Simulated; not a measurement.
# Si₂ (singlet): from Hartree-Fock to the top rungs at distance Si1–Si2 = 2.286 Å, 6-31G

Aim: climb from Hartree-Fock through coupled cluster and multireference methods for Si₂ (singlet) at one geometry and basis, and see what each rung misses.

Method: 6-31G, core rule «outside noble gas», up to 10 orbitals frozen; program: unnamed code, Gaussian basis.

The runs, in order: UHF; CCSD(T) on RHF; CCSD(T) on UHF; BCCD(T) on RHF; CISD; CCSDT(Q) on RHF; CCSDT(Q) on UHF; CISDTQ; CCSDTQ on RHF; CCSDTQ on UHF; CASSCF and MRCISD+Q, 2 electrons in 2 orbitals; CASSCF and NEVPT2, 2 electrons in 2 orbitals; CASSCF and MRCISD+Q, 8 electrons in 8 orbitals; CASSCF and NEVPT2, 8 electrons in 8 orbitals; Full CI.

29 further runs of the same task are left out: 4 for a known fault of the program, 22 that didn't finish, 3 set aside as unsound or not needed.

### 1 The system

The geometry derives from a PBE0/def2-TZVP stationary point (not a proven minimum). One bond is set to the value named and the two fragments are kept rigid.

2 atoms, charge 0, spin multiplicity 1.

Atoms are counted from 1 here; the program's logs count them from 0.

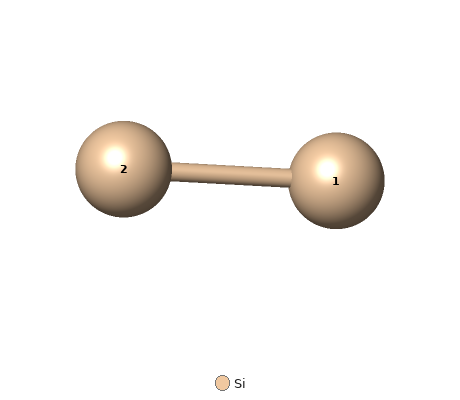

The structure; silicon light orange; atoms are numbered from 1 in the order of the file.

Geometry (Å):

```xyz
2

Si    0.0000    0.0000    0.0000
Si    0.0000    0.0000    2.2861
```

In the tables R marks a restricted determinant and U an unrestricted one; 'pair' is the active space of 2 electrons in 2 orbitals; 'valence' is the active space of 8 electrons in 8 orbitals; energies count from the table's Hartree-Fock row.

### 2 UHF

Input file in.yaml:

```yaml
crystal:
  periodic: [false, false, false]
  atoms:
    - {symbol: Si, position_ang: [0.000000, 0.000000, 0.000000]}
    - {symbol: Si, position_ang: [0.000000, 0.000000, 2.286080]}
basis:
  gaussian: {orbitals: 6-31G}
magnetization: {spin_polarized: true, initial_magnetization: 0}
hamiltonian: {xc: hf}
output: {orbitals: {seedname: orbitals}}
```

The run is started by

```sh
$ dft run in.yaml --threads 1 --pin off --events-out ev --progress --plain --max-ram 2393MiB
```

What it wrote:

```text
Functional definition: HF
  name "HF"
  cite "Fock, Z. Phys. 61, 126 (1930) doi:10.1007/BF01340294"
  parent pbe
  exchange = exact_x
  correlation = 0
280 factors; integrals over basis functions are off by at most 1.3e-4 eV
mean field evaluation 1: about -15717.1927 eV, gradient 2.9e0 eV
mean field evaluation 2: about -15717.1944 eV, gradient 2.9e0 eV
mean field evaluation 4: about -15717.3301 eV, gradient 1.4e-1 eV
mean field evaluation 8: about -15717.3305 eV, gradient 8.7e-6 eV
mean field evaluation 16: about -15718.9176 eV, gradient 2.4e0 eV
mean field evaluation 32: about -15719.4338 eV, gradient 3.5e-6 eV
mean field evaluation 64: about -15719.2121 eV, gradient 1.9e0 eV
mean field evaluation 96: about -15719.4184 eV, gradient 1.3e-1 eV
mean field evaluation 128: about -15719.1148 eV, gradient 1.3e0 eV
mean field evaluation 160: about -15719.2585 eV, gradient 1.7e-1 eV
mean field evaluation 192: about -15719.2165 eV, gradient 1.3e-4 eV
mean field evaluation 224: about -15708.6279 eV, gradient 1.0e1 eV
mean field -15719.43382115 eV, -577.6785379124 hartree, gradient 3.5e-6 eV, S^2 1.626581; 12 other end points of the search recorded, 0 dependent functions left out
reference -15719.43382115 eV, -577.6785379124 hartree; 14, 14 occupied and 12, 12 virtual orbitals, 280 factors
Total energy: -15719.43382115 eV, -577.6785379124 hartree
```

It took 0.93 s on 1 thread of Arm Neoverse V1, shared host.

From the report: ⟨S²⟩ of the determinant 1.627 (pure singlet: 0.00). The determinant is far from a pure spin state, so its energy mixes those of several spin states (harmless only where they are near-degenerate, as at dissociation).

The unrestricted solution breaks the spin symmetry, so the restricted determinant is unstable here.

### 3 CCSD(T) on RHF

Input file in.yaml:

```yaml
crystal:
  periodic: [false, false, false]
  atoms:
    - {symbol: Si, position_ang: [0.000000, 0.000000, 0.000000]}
    - {symbol: Si, position_ang: [0.000000, 0.000000, 2.286080]}
basis:
  gaussian: {orbitals: 6-31G}
magnetization: {spin_polarized: false}
correlation: {method: ccsd_t, electrons: outside_noble_gas}
```

Same command.

What it wrote, cut to the lines that bear on the results:

```text
Functional definition: HF
  name "HF"
  cite "Fock, Z. Phys. 61, 126 (1930) doi:10.1007/BF01340294"
  parent pbe
[...]
280 factors; integrals over basis functions are off by at most 1.3e-4 eV
[...]
mean field -15718.57404101 eV, -577.6469415750 hartree, gradient 4.3e-6 eV, S^2 0.000000; 10 other end points of the search recorded, 0 dependent functions left out; unrestricted orbitals would lower it
determinant -15718.57404101 eV, -577.6469415750 hartree, with singles and doubles -15721.40833598 eV, -577.7510999938 hartree
determinant -15717.33046586 eV, -577.6012410310 hartree, with singles and doubles -15721.39785260 eV, -577.7507147370 hartree
determinant -15718.57404101 eV, -577.6469415750 hartree, with singles and doubles -15721.41255667 eV, -577.7512551016 hartree
determinant -15717.33046586 eV, -577.6012410310 hartree, with singles and doubles -15721.40107832 eV, -577.7508332800 hartree
[...]
10 core orbitals not correlated: weight in the atoms' cores, before any rotation towards them, 1.000 or more for the frozen orbitals, at most 0.000 for the correlated occupied ones
reference -15717.33046586 eV, -577.6012410310 hartree; 4, 4 occupied and 12, 12 virtual orbitals, 280 factors
second order -3.71285916 eV of doubles, -0.00000000 eV of singles
cycle   1  -4.07061987 eV  change   -7.4e-6 eV  update   3.0e-6
cycle   2  -4.07062205 eV  change   -2.2e-6 eV  update   1.9e-6
perturbative correction -0.23996513 eV, -0.0088185559 hartree
WARN: the results are in doubt because among natural orbitals full CI differs from the method by -0.095 eV
Total energy: -15721.64105304 eV, -577.7596521883 hartree
In doubt: among natural orbitals full CI differs from the method by -0.095 eV
```

It took 0.6 s on 1 thread of Arm Neoverse V1, shared host.

From the report: correlation -4.3106 eV; T1 0.034; largest double amplitude 0.20. Mind the lines of doubt at the end of the log.

### 4 CCSD(T) on UHF

in.yaml: that of step 3 with these lines changed.

```diff
@@ -7,3 +7,3 @@
   gaussian: {orbitals: 6-31G}
-magnetization: {spin_polarized: false}
+magnetization: {spin_polarized: true, initial_magnetization: 0}
 correlation: {method: ccsd_t, electrons: outside_noble_gas}
```

The command is unchanged.

What it wrote, cut to the lines that bear on the results:

```text
Functional definition: HF
  name "HF"
  cite "Fock, Z. Phys. 61, 126 (1930) doi:10.1007/BF01340294"
  parent pbe
[...]
280 factors; integrals over basis functions are off by at most 1.3e-4 eV
[...]
mean field -15719.43382115 eV, -577.6785379124 hartree, gradient 2.4e-6 eV, S^2 1.626582; 36 other end points of the search recorded, 0 dependent functions left out
determinant -15719.43382115 eV, -577.6785379124 hartree, with singles and doubles -15721.90061443 eV, -577.7691908934 hartree
determinant -15719.29825858 eV, -577.6735560799 hartree, with singles and doubles -15721.92254257 eV, -577.7699967375 hartree
determinant -15719.21647020 eV, -577.6705504121 hartree, with singles and doubles -15721.75000629 eV, -577.7636561461 hartree
determinant -15718.98200056 eV, -577.6619338119 hartree, with singles and doubles -15721.92632751 eV, -577.7701358317 hartree
[...]
determinant -15719.21647020 eV, -577.6705504121 hartree, with singles and doubles -15721.76433914 eV, -577.7641828689 hartree
determinant -15718.98200056 eV, -577.6619338119 hartree, with singles and doubles -15721.94107903 eV, -577.7706779400 hartree
determinant -15718.76345407 eV, -577.6539023764 hartree, with singles and doubles -15721.87235683 eV, -577.7681524456 hartree
10 core orbitals not correlated: weight in the atoms' cores, before any rotation towards them, 1.000 or more for the frozen orbitals, at most 0.000 for the correlated occupied ones
reference -15718.98200056 eV, -577.6619338119 hartree; 4, 4 occupied and 12, 12 virtual orbitals, 280 factors
second order -2.43406997 eV of doubles, -0.00000000 eV of singles
cycle   1  -2.95907999 eV  change   -1.5e-6 eV  update   2.0e-6
perturbative correction -0.15386002 eV, -0.0056542514 hartree
WARN: the results are in doubt because among natural orbitals full CI differs from the method by +0.461 eV
Total energy: -15722.09494056 eV, -577.7763322471 hartree
In doubt: among natural orbitals full CI differs from the method by +0.461 eV
```

Wall time 7 s (1 thread of Arm Neoverse V1, shared host).

From the report: ⟨S²⟩ of the determinant 1.041 (pure singlet: 0.00); correlation -3.1129 eV; T1 0.021; largest double amplitude 0.20. The determinant is far from a pure spin state, so its energy mixes those of several spin states (harmless only where they are near-degenerate, as at dissociation). The program marks this result as in doubt; its last lines say why.

### 5 BCCD(T) on RHF

Input file in.yaml:

```yaml
crystal:
  periodic: [false, false, false]
  atoms:
    - {symbol: Si, position_ang: [0.000000, 0.000000, 0.000000]}
    - {symbol: Si, position_ang: [0.000000, 0.000000, 2.286080]}
basis:
  gaussian: {orbitals: 6-31G}
magnetization: {spin_polarized: false}
correlation: {method: bccd_t, electrons: outside_noble_gas}
```

The command is unchanged.

What it wrote, cut to the lines that bear on the results:

```text
Functional definition: HF
  name "HF"
  cite "Fock, Z. Phys. 61, 126 (1930) doi:10.1007/BF01340294"
  parent pbe
[...]
280 factors; integrals over basis functions are off by at most 1.3e-4 eV
[...]
mean field -15718.57404101 eV, -577.6469415750 hartree, gradient 4.3e-6 eV, S^2 0.000000; 10 other end points of the search recorded, 0 dependent functions left out; unrestricted orbitals would lower it
determinant -15718.57404101 eV, -577.6469415750 hartree, with singles and doubles -15721.40833598 eV, -577.7510999938 hartree
determinant -15717.33046586 eV, -577.6012410310 hartree, with singles and doubles -15721.39785260 eV, -577.7507147370 hartree
determinant -15718.57404101 eV, -577.6469415750 hartree, with singles and doubles -15721.41255667 eV, -577.7512551016 hartree
determinant -15717.33046586 eV, -577.6012410310 hartree, with singles and doubles -15721.40107832 eV, -577.7508332800 hartree
[...]
10 core orbitals not correlated: weight in the atoms' cores, before any rotation towards them, 1.000 or more for the frozen orbitals, at most 0.000 for the correlated occupied ones
reference -15717.33046586 eV, -577.6012410310 hartree; 4, 4 occupied and 12, 12 virtual orbitals, 280 factors
second order -3.71285916 eV of doubles, -0.00000000 eV of singles
cycle   1  -3.99892410 eV  change    7.2e-2 eV  update   1.4e-2
[...]
cycle  12  -4.02786804 eV  change    9.6e-6 eV  update   3.9e-6
perturbative correction -0.29164165 eV, -0.0107176330 hartree
WARN: the results are in doubt because among natural orbitals full CI differs from the method by -0.092 eV
Total energy: -15721.64997555 eV, -577.7599800844 hartree
In doubt: among natural orbitals full CI differs from the method by -0.092 eV
```

Wall time 0.7 s (1 thread of Arm Neoverse V1, shared host).

From the report: correlation -4.3195 eV; largest double amplitude 0.20. The program marks this result as in doubt; its last lines say why.

### 6 CISD

in.yaml: that of step 5 with these lines changed.

```diff
@@ -7,3 +7,2 @@
   gaussian: {orbitals: 6-31G}
-magnetization: {spin_polarized: false}
-correlation: {method: bccd_t, electrons: outside_noble_gas}
+correlation: {active_space: {ras: {orbitals: [4, 0, 12], electrons: 8, max_holes: 2, max_particles: 2}, fixed_orbitals: true}}
```

Launched as before.

What it wrote:

```text
Functional definition: HF
  name "HF"
  cite "Fock, Z. Phys. 61, 126 (1930) doi:10.1007/BF01340294"
  parent pbe
  exchange = exact_x
  correlation = 0
280 factors; integrals over basis functions are off by at most 1.3e-4 eV
mean field evaluation 1: about -15717.1927 eV, gradient 4.1e0 eV
mean field evaluation 2: about -15717.1944 eV, gradient 4.1e0 eV
mean field evaluation 4: about -15717.3301 eV, gradient 2.0e-1 eV
mean field evaluation 8: about -15717.3305 eV, gradient 1.1e-5 eV
mean field evaluation 16: about -15718.4422 eV, gradient 3.7e0 eV
mean field evaluation 32: about -15717.3304 eV, gradient 9.0e-2 eV
mean field evaluation 64: about -15718.5740 eV, gradient 4.5e-6 eV
mean field -15718.57404101 eV, -577.6469415750 hartree, gradient 4.3e-6 eV, S^2 0.000000; 9 other end points of the search recorded, 0 dependent functions left out
reference -15718.57404101 eV, -577.6469415750 hartree; 14, 14 occupied and 12, 12 virtual orbitals, 280 factors
state -15721.18880935 eV, -577.7430325393 hartree
Total energy: -15721.18880935 eV, -577.7430325393 hartree
```

It took 0.33 s on 1 thread of Arm Neoverse V1, shared host.

From the report: 469 determinants.

### 7 CCSDT(Q) on RHF

Input file in.yaml:

```yaml
crystal:
  periodic: [false, false, false]
  atoms:
    - {symbol: Si, position_ang: [0.000000, 0.000000, 0.000000]}
    - {symbol: Si, position_ang: [0.000000, 0.000000, 2.286080]}
basis:
  gaussian: {orbitals: 6-31G}
magnetization: {spin_polarized: false}
correlation: {method: ccsdt_q, electrons: outside_noble_gas}
```

Same command.

What it wrote, cut to the lines that bear on the results:

```text
Functional definition: HF
  name "HF"
  cite "Fock, Z. Phys. 61, 126 (1930) doi:10.1007/BF01340294"
  parent pbe
[...]
496 factors; integrals over basis functions are off by at most 3.5e-8 eV
[...]
mean field -15718.57407584 eV, -577.6469428550 hartree, gradient 3.9e-6 eV, S^2 0.000000; 9 other end points of the search recorded, 0 dependent functions left out; unrestricted orbitals would lower it
determinant -15718.57407584 eV, -577.6469428550 hartree, with singles and doubles -15721.40834915 eV, -577.7511004778 hartree
determinant -15717.33058701 eV, -577.6012454834 hartree, with singles and doubles -15721.39792851 eV, -577.7507175266 hartree
determinant -15718.57407584 eV, -577.6469428550 hartree, with singles and doubles -15721.41256863 eV, -577.7512555408 hartree
determinant -15717.33058701 eV, -577.6012454834 hartree, with singles and doubles -15721.40115032 eV, -577.7508359259 hartree
[...]
10 core orbitals not correlated: weight in the atoms' cores, before any rotation towards them, 1.000 or more for the frozen orbitals, at most 0.000 for the correlated occupied ones
reference -15717.33058701 eV, -577.6012454834 hartree; 4, 4 occupied and 12, 12 virtual orbitals, 496 factors
second order -3.71290723 eV of doubles, -0.00000000 eV of singles
cycle   1  -3.50684233 eV  change    2.1e-1 eV  update   1.5e-1
[...]
cycle  19  -4.33161664 eV  change   -5.4e-7 eV  update   4.4e-7
perturbative correction -0.09522302 eV, -0.0034993814 hartree
Total energy: -15721.75742667 eV, -577.7639288403 hartree
```

Run time: 1.2 s. Hardware: 1 thread of Arm Neoverse V1, shared host.

From the report: correlation -4.4268 eV; T1 0.035; largest double amplitude 0.28.

### 8 CCSDT(Q) on UHF

in.yaml: that of step 7 with these lines changed.

```diff
@@ -7,3 +7,3 @@
   gaussian: {orbitals: 6-31G}
-magnetization: {spin_polarized: false}
+magnetization: {spin_polarized: true, initial_magnetization: 0}
 correlation: {method: ccsdt_q, electrons: outside_noble_gas}
```

Launched as before.

What it wrote, cut to the lines that bear on the results:

```text
Functional definition: HF
  name "HF"
  cite "Fock, Z. Phys. 61, 126 (1930) doi:10.1007/BF01340294"
  parent pbe
[...]
496 factors; integrals over basis functions are off by at most 3.5e-8 eV
[...]
mean field -15719.43390070 eV, -577.6785408356 hartree, gradient 2.0e-6 eV, S^2 1.626581; 36 other end points of the search recorded, 0 dependent functions left out
determinant -15719.43390070 eV, -577.6785408356 hartree, with singles and doubles -15721.90068164 eV, -577.7691933633 hartree
determinant -15719.29834443 eV, -577.6735592346 hartree, with singles and doubles -15721.92261566 eV, -577.7699994237 hartree
determinant -15719.21653924 eV, -577.6705529495 hartree, with singles and doubles -15721.75005628 eV, -577.7636579832 hartree
determinant -15718.98210688 eV, -577.6619377192 hartree, with singles and doubles -15721.92639740 eV, -577.7701384000 hartree
[...]
determinant -15718.98210688 eV, -577.6619377192 hartree, with singles and doubles -15721.94114856 eV, -577.7706804949 hartree
determinant -15718.76353893 eV, -577.6539054952 hartree, with singles and doubles -15721.87242825 eV, -577.7681550703 hartree
10 core orbitals not correlated: weight in the atoms' cores, before any rotation towards them, 1.000 or more for the frozen orbitals, at most 0.000 for the correlated occupied ones
reference -15718.98210688 eV, -577.6619377192 hartree; 4, 4 occupied and 12, 12 virtual orbitals, 496 factors
second order -2.43409133 eV of doubles, -0.00000000 eV of singles
cycle   1  -2.68047466 eV  change   -2.5e-1 eV  update   9.1e-2
[...]
cycle  23  -3.30262245 eV  change    2.4e-7 eV  update   3.0e-7
perturbative correction -0.09735705 eV, -0.0035778057 hartree
WARN: the results are in doubt because among natural orbitals full CI differs from the method by +0.734 eV
Total energy: -15722.38208639 eV, -577.7868846614 hartree
In doubt: among natural orbitals full CI differs from the method by +0.734 eV
```

Wall time 12 s (1 thread of Arm Neoverse V1, shared host).

From the report: ⟨S²⟩ of the determinant 1.041 (pure singlet: 0.00); correlation -3.4000 eV; T1 0.021; largest double amplitude 0.77. The determinant is far from a pure spin state, so its energy mixes those of several spin states (harmless only where they are near-degenerate, as at dissociation). The program marks this result as in doubt; its last lines say why.

### 9 CISDTQ

Input file in.yaml:

```yaml
crystal:
  periodic: [false, false, false]
  atoms:
    - {symbol: Si, position_ang: [0.000000, 0.000000, 0.000000]}
    - {symbol: Si, position_ang: [0.000000, 0.000000, 2.286080]}
basis:
  gaussian: {orbitals: 6-31G}
correlation: {active_space: {ras: {orbitals: [4, 0, 12], electrons: 8, max_holes: 4, max_particles: 4}, fixed_orbitals: true}}
```

Launched as before.

What it wrote:

```text
Functional definition: HF
  name "HF"
  cite "Fock, Z. Phys. 61, 126 (1930) doi:10.1007/BF01340294"
  parent pbe
  exchange = exact_x
  correlation = 0
280 factors; integrals over basis functions are off by at most 1.3e-4 eV
mean field evaluation 1: about -15717.1927 eV, gradient 4.1e0 eV
mean field evaluation 2: about -15717.1944 eV, gradient 4.1e0 eV
mean field evaluation 4: about -15717.3301 eV, gradient 2.0e-1 eV
mean field evaluation 8: about -15717.3305 eV, gradient 1.1e-5 eV
mean field evaluation 16: about -15718.4422 eV, gradient 3.7e0 eV
mean field evaluation 32: about -15717.3304 eV, gradient 9.0e-2 eV
mean field evaluation 64: about -15718.5740 eV, gradient 4.5e-6 eV
mean field -15718.57404101 eV, -577.6469415750 hartree, gradient 4.3e-6 eV, S^2 0.000000; 9 other end points of the search recorded, 0 dependent functions left out
reference -15718.57404101 eV, -577.6469415750 hartree; 14, 14 occupied and 12, 12 virtual orbitals, 280 factors
state -15721.63579870 eV, -577.7594590947 hartree
Total energy: -15721.63579870 eV, -577.7594590947 hartree
```

Run time: 2.3 s. Hardware: 1 thread of Arm Neoverse V1, shared host.

From the report: 35,663 determinants.

### 10 CCSDTQ on RHF

Input file in.yaml:

```yaml
crystal:
  periodic: [false, false, false]
  atoms:
    - {symbol: Si, position_ang: [0.000000, 0.000000, 0.000000]}
    - {symbol: Si, position_ang: [0.000000, 0.000000, 2.286080]}
basis:
  gaussian: {orbitals: 6-31G}
magnetization: {spin_polarized: false}
correlation: {method: ccsdtq, electrons: outside_noble_gas}
```

Same command.

What it wrote, cut to the lines that bear on the results:

```text
Functional definition: HF
  name "HF"
  cite "Fock, Z. Phys. 61, 126 (1930) doi:10.1007/BF01340294"
  parent pbe
[...]
496 factors; integrals over basis functions are off by at most 3.5e-8 eV
[...]
mean field -15718.57407584 eV, -577.6469428550 hartree, gradient 3.9e-6 eV, S^2 0.000000; 9 other end points of the search recorded, 0 dependent functions left out; unrestricted orbitals would lower it
determinant -15718.57407584 eV, -577.6469428550 hartree, with singles and doubles -15721.40834915 eV, -577.7511004778 hartree
determinant -15717.33058701 eV, -577.6012454834 hartree, with singles and doubles -15721.39792851 eV, -577.7507175266 hartree
determinant -15718.57407584 eV, -577.6469428550 hartree, with singles and doubles -15721.41256863 eV, -577.7512555408 hartree
determinant -15717.33058701 eV, -577.6012454834 hartree, with singles and doubles -15721.40115032 eV, -577.7508359259 hartree
[...]
10 core orbitals not correlated: weight in the atoms' cores, before any rotation towards them, 1.000 or more for the frozen orbitals, at most 0.000 for the correlated occupied ones
reference -15717.33058701 eV, -577.6012454834 hartree; 4, 4 occupied and 12, 12 virtual orbitals, 496 factors
second order -3.71290723 eV of doubles, -0.00000000 eV of singles
cycle   1  -3.50684137 eV  change    2.1e-1 eV  update   1.6e-1
[...]
cycle  22  -4.41606598 eV  change    2.3e-7 eV  update   7.5e-7
Total energy: -15721.74665299 eV, -577.7635329147 hartree
```

Run time: 4.4 s. Hardware: 1 thread of Arm Neoverse V1, shared host.

From the report: correlation -4.4161 eV; T1 0.035; largest double amplitude 0.35.

(Continued in part 2 of 2.)
